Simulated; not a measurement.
# NaI: single-point calculation

NaI (4 atoms in the cell), computed with DFT LDA+D3(BJ), scalar-relativistic, plane waves, PAW, no spin polarisation.

The structure derives from a Materials Project entry. Figures and captions count atoms from 1; the log counts them from 0 in places.

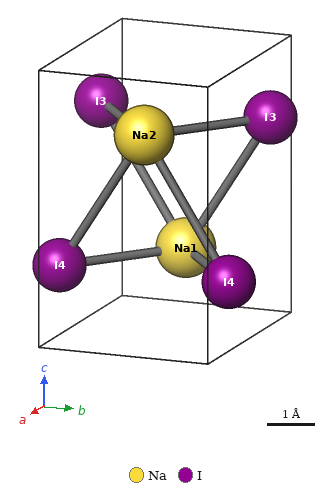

Figure 1. The structure (ball-and-stick view of the cell of the calculation, seen slightly off an axis; atoms are numbered from 1 in the order of the input).

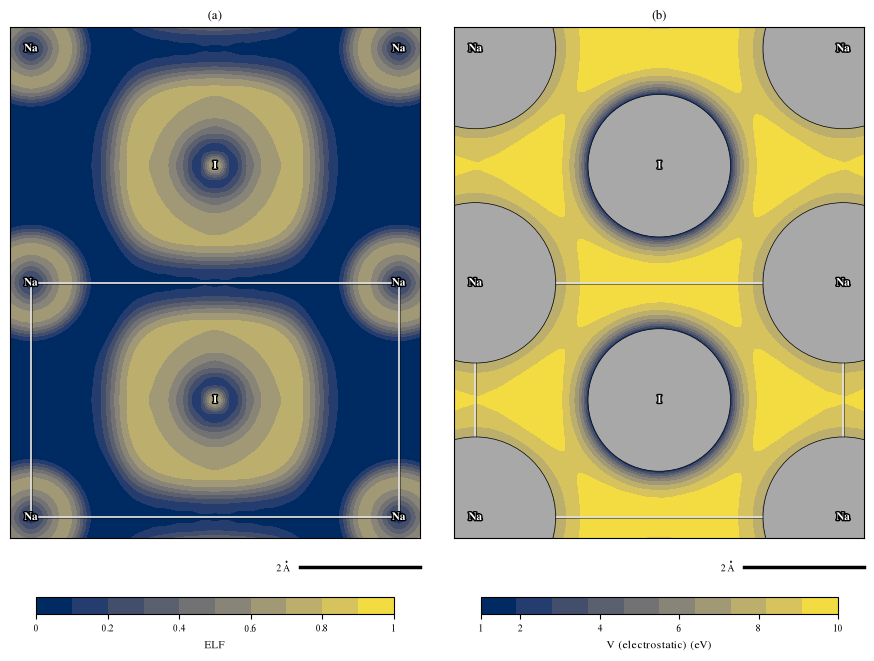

Figure 2. (a) ELF; (b) electrostatic potential energy of an electron on the (100) plane of the conventional cell. Grey discs, where drawn, cover atomic cores. The section cuts through Na and I sites. The strong features right at Na lie inside the PAW spheres (semicore, d or f shells) and say nothing about bonding. Outside the cores the potential energy rises away from the atoms and is highest about 2.0 Å from the nearest atoms; outside the discs it spans about 8 eV, and its zero is arbitrary. Core electrons are frozen (PAW), so the fields are smoothed inside the atomic spheres.

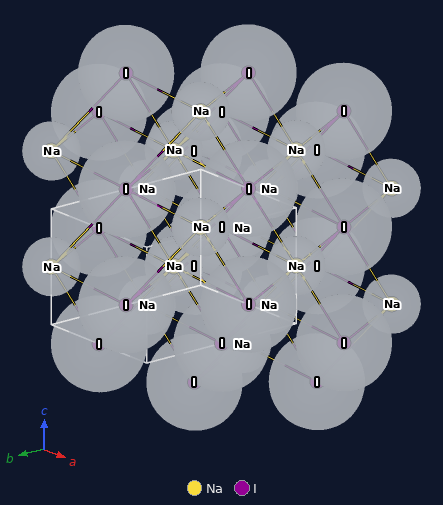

Figure 3. Isosurface of the valence electron density at 0.15 e/Å³ (grey), seen at an oblique angle. Sticks mark near contacts. The outline is the cell set on symmetry axes. At this value the density breaks into separate islands; it holds about 90 % of the electrons treated as valence (semicore included). It is pinched off along the Na–I (3.10 Å) contacts. On the grid the lowest density along these lines, outside the cores, is 0.08 e/Å³ (Na–I, 3.10 Å).

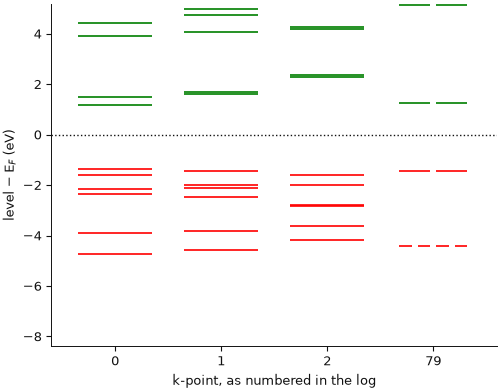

Figure 4. Kohn–Sham levels near the Fermi level (dotted) at the few k-points that the log prints; levels within 0.02 eV of each other stand side by side. Among these points the highest filled and lowest empty levels are 2.57 eV apart; the gap on the full mesh, 2.38 eV, has an edge at a point that isn't printed.

The input that produced these results follows, with the program's output.

### Input file
```yaml
crystal:
  lattice:
    - [4.8176344487, 0.0, 0.0]
    - [0.0, 3.8946208906, 0.0]
    - [0.0, 0.0, 6.1136425034]
  atoms:
    - { symbol: Na, position: [0.25, 0.5, 0.2501463998] }
    - { symbol: Na, position: [0.75, 0.5, 0.7498536002] }
    - { symbol: I, position: [0.25, 0.0, 0.7499991723] }
    - { symbol: I, position: [0.75, 0.0, 0.2500008277] }
basis:
  ecutwfc: 520.0
kpoints:
  mp_grid: { grid: [6, 8, 6] }
hamiltonian:
  xc: lda
  pseudopotentials: { kind: paw }
  dispersion: d3bj
scf:
  occupations: { method: gaussian, width: 0.05 }
output:
  forces: true
  stress: true
  eigenvalues: true
  write_density: true
  write_potential: true
  elf: true
  volumetric_format: npy
```

Launch command:
```bash
dft run input.yaml --threads 1 --pin off --max-ram 2048MiB --backend cpu --events-out ev --progress --plain --runs-dir out
```

### What the program printed
```
Warning: the engine holds no damping parameters fitted to this dispersion correction and functional, so the run takes those fitted to pbe (hamiltonian.dispersion, under Limitations)
Engine: dft, aarch64-unknown-linux-gnu
Pseudopotentials: kind: paw
Pseudopotential: Na, paw, valence charge 9, recommended cutoff 420 eV (normal), Na.paw
Pseudopotential: I, paw, valence charge 17, recommended cutoff 420 eV (normal), I.paw
Functional definition: SPW92
  exchange = slater_x
  correlation = pw_c
Crystal: 4 atoms, lattice volume = 114.709 Å³
Basis set: ecut = 520 eV, 3121 PW (Γ)
Bands: 32, of which v1, the nominal top of the filled ones, is band 26 counted from 1 (25 counted from 0)
Symmetry: 8 space group operations
Space group: Pmma (ITA 51), of the structure as read, at distance tolerance 4.9e-5 Å
k-points: 80 of 288
Non-local potential: Na, projectors of the file, l = 0: 3, l = 1: 2, l = 2: 1
Non-local potential: I, projectors of the file, l = 0: 2, l = 1: 2, l = 2: 2, l = 3: 2
PAW form: soft (Blöchl's): semilocal exchange-correlation on the pseudo side does not see the compensation charge
PAW frozen core: Na, regenerated for the run's functional, and the local potential with it (the file was generated under x = pbe(κ = 0.804, μ = 0.2195149727645171), c = pbe(β = 0.06672455060314922))
PAW frozen core: I, regenerated for the run's functional, and the local potential with it (the file was generated under x = pbe(κ = 0.804, μ = 0.2195149727645171), c = pbe(β = 0.06672455060314922))
PAW one-centre angular grid: Na, 110 points (default); XC on 64 Gauss nodes
PAW one-centre angular grid: I, 590 points (default); XC on 64 Gauss nodes
Initial density: superposition of atomic densities (neutral atoms: chi_scale 0, normalization atom), corrected by the library's trained network
Initial wavefunctions: pseudopotential atomic-orbital guess
Functional: x = slater, c = lda
SCF iter   1: F=—  HF=-17650.647540 eV  |F-HF|=—  |Δ(HF+E_count)|=         —  Δρ=6.00e-3  dr2=1.66e-2  ethr=1.77e-3  ⟨swp⟩=7.7  Hψ=11722  notcnv=0
preconditioner: auto → Resta (q_TF=auto, 2.391 Å⁻¹)  ε∞=2.9  [insulator: Δε(μ)=2.364 eV  Ē_g=10.067 eV  σ=0.050 eV  W_gap=1.00  n_scr=28 (ndim 8)  ℏωp=13.9 eV  f_vac=0.033  D(μ)=0.00/eV (n_scr^D=0)  ε∞_Penn≈2.9]
SCF iter   2: F=—  HF=-17650.636746 eV  |F-HF|=—  |Δ(HF+E_count)|=   1.08e-2  Δρ=2.29e-3  dr2=3.30e-3  ethr=3.19e-5  ⟨swp⟩=2.0  Hψ=5482  notcnv=0  defer=83
SCF iter   3: F=—  HF=-17650.636128 eV  |F-HF|=—  |Δ(HF+E_count)|=   6.18e-4  Δρ=6.98e-4  dr2=4.02e-4  ethr=6.35e-6  ⟨swp⟩=2.4  Hψ=4634  notcnv=0  defer=83
SCF iter   4: F=—  HF=-17650.636115 eV  |F-HF|=—  |Δ(HF+E_count)|=   1.32e-5  Δρ=1.24e-4  dr2=3.04e-5  ethr=7.72e-7  ⟨swp⟩=1.0  Hψ=2431  notcnv=0  defer=83
SCF iter   5: F=—  HF=-17650.636113 eV  |F-HF|=—  |Δ(HF+E_count)|=   2.17e-6  Δρ=3.59e-5  dr2=1.41e-6  ethr=5.84e-8  ⟨swp⟩=2.3  Hψ=3119  notcnv=0  defer=83
SCF iter   6: F=-17650.636113 eV  HF=-17650.636113 eV  |F-HF|=1.57e-8  |Δ(HF+E_count)|=   9.06e-8  Δρ=6.20e-6  dr2=4.19e-8  ethr=1.92e-10  ⟨swp⟩=12.7  Hψ=19432  notcnv=0
SCF 1 converged in 6 iterations: F = -17650.636113 eV  dr2 = 4.19e-8
  greatest PAW one-centre occupation: 1.000 electrons in one spin orbital (limit 2), on the I atom at site 3 (counted from 0), in its partial waves of l = 2
SCF converged after 6 iterations
Free energy (F): -17650.636113 eV
Harris-Foulkes:  -17650.636113 eV  (|F-HF|=1.57e-8)
Internal energy: -17650.636113 eV  (E = F + TS)
E sigma→0 (E₀):  -17650.636113 eV
Fermi energy:    6.711639 eV
--- Per-component energies (eV) ---
  E_band       = -1152.441799
  E_kinetic    = 624.803618
  E_local      = -6203.647050  (includes V_loc(G=0)·N_el)
  E_nonlocal   = 62.641220
  E_hartree    = 2822.607166
  E_xc         = -333.082055
  E_vxc        = -359.468013  (∫ρ·V_xc dr)
  E_paw        = -9810.291760  (= ΣΔE_a)
  E_vpaw       = -921.977729  (= ΣTr[D̂ρ^β])
  E_aug_tail   = -0.000112  (compensation charges beyond the density's cutoff)
  E_ewald      = -4814.311739
  E_disp       = -1.199609  (pairwise vdW)
  E_core_change = 1.844210  (= ΣΔE_core)
  E_smearing   = -0.000000  (= −TS)
  E_closure    = -0.000000  (closes the sum)
  Σ components = -17650.636113   (vs F -17650.636113, Δ=0.00e0)
--- Forces (eV/Å), atoms counted from 1 ---
  atom   1  Na     0.00000000     0.00000000    -0.00032927
  atom   2  Na     0.00000000     0.00000000     0.00032927
  atom   3  I      0.00000000     0.00000000     0.00004109
  atom   4  I      0.00000000     0.00000000    -0.00004109
  max |Σ_I F_I| component: 0.00e0 eV/Å
--- Stress (GPa, compression-positive) ---
        0.015544       0.000000       0.000000
        0.000000      -0.032979       0.000000
        0.000000       0.000000      -0.012167
  P = ⅓ Tr σ = -0.0099 GPa (-0.099 kbar)
--- Band table (eV; the first three rows and the last of 80) ---
  k-point 0: bands = ["-45.5620", "-45.5613", "-38.4815", "-38.4812", "-38.4784", "-38.4784", "-38.4596", "-38.4564", "-38.4523", "-38.4518", "-38.4495", "-38.4490", "-18.0850", "-18.0704", "-18.0699", "-18.0618", "-18.0593", "-18.0567", "-7.0128", "-6.2181", "1.9981", "2.7990", "4.3721", "4.5465", "5.1259", "5.3304", "7.9011", "8.2132", "10.6288", "11.1386", "12.2392", "13.1545"]
  k-point 1: bands = ["-45.5620", "-45.5613", "-38.4815", "-38.4812", "-38.4784", "-38.4784", "-38.4594", "-38.4567", "-38.4523", "-38.4518", "-38.4495", "-38.4491", "-18.0840", "-18.0709", "-18.0698", "-18.0623", "-18.0591", "-18.0569", "-6.9657", "-6.2789", "2.1398", "2.8779", "4.2241", "4.5917", "4.7195", "5.2687", "8.3220", "8.4182", "10.7957", "11.4713", "11.6849", "13.6655"]
  k-point 2: bands = ["-45.5618", "-45.5615", "-38.4814", "-38.4813", "-38.4784", "-38.4784", "-38.4588", "-38.4572", "-38.4522", "-38.4519", "-38.4494", "-38.4492", "-18.0813", "-18.0738", "-18.0682", "-18.0639", "-18.0587", "-18.0574", "-6.8332", "-6.4383", "2.5456", "3.1066", "3.8667", "3.9367", "4.7196", "5.1084", "8.9965", "9.0928", "10.9064", "10.9636", "12.3649", "12.7726"]
  k-point 79: bands = ["-45.5613", "-45.5613", "-38.4818", "-38.4818", "-38.4770", "-38.4770", "-38.4581", "-38.4581", "-38.4525", "-38.4525", "-38.4482", "-38.4482", "-18.0796", "-18.0796", "-18.0720", "-18.0720", "-18.0623", "-18.0623", "-6.1691", "-6.1691", "2.2808", "2.2808", "2.2825", "2.2825", "5.2706", "5.2706", "7.9530", "7.9530", "11.8309", "11.8309", "13.4571", "13.4571"]
```

### Key numbers

```json
{"quantity": "outcome", "value": "converged"}
{"quantity": "space group (tolerance 0.01 Å)", "value": "Cmmm (65)"}
{"quantity": "electrons treated", "value": "52"}
{"quantity": "free energy", "value": "−17650.6361 eV"}
{"quantity": "Fermi energy", "value": "6.712 eV"}
{"quantity": "gap on the k-point mesh", "value": "2.38 eV"}
{"quantity": "pressure", "value": "−0.01 GPa"}
{"quantity": "largest force (length of the vector)", "value": "under 0.001 eV/Å"}
{"quantity": "hardware", "value": "1 thread of Arm Neoverse N1, 60 GiB of memory available, shared host"}
{"quantity": "wall time", "value": "48 s"}
{"quantity": "peak memory", "value": "0.52 GiB"}
```

### Remarks

Notes on the run: the dispersion correction has no parameters fitted for this combination and takes those fitted for PBE.
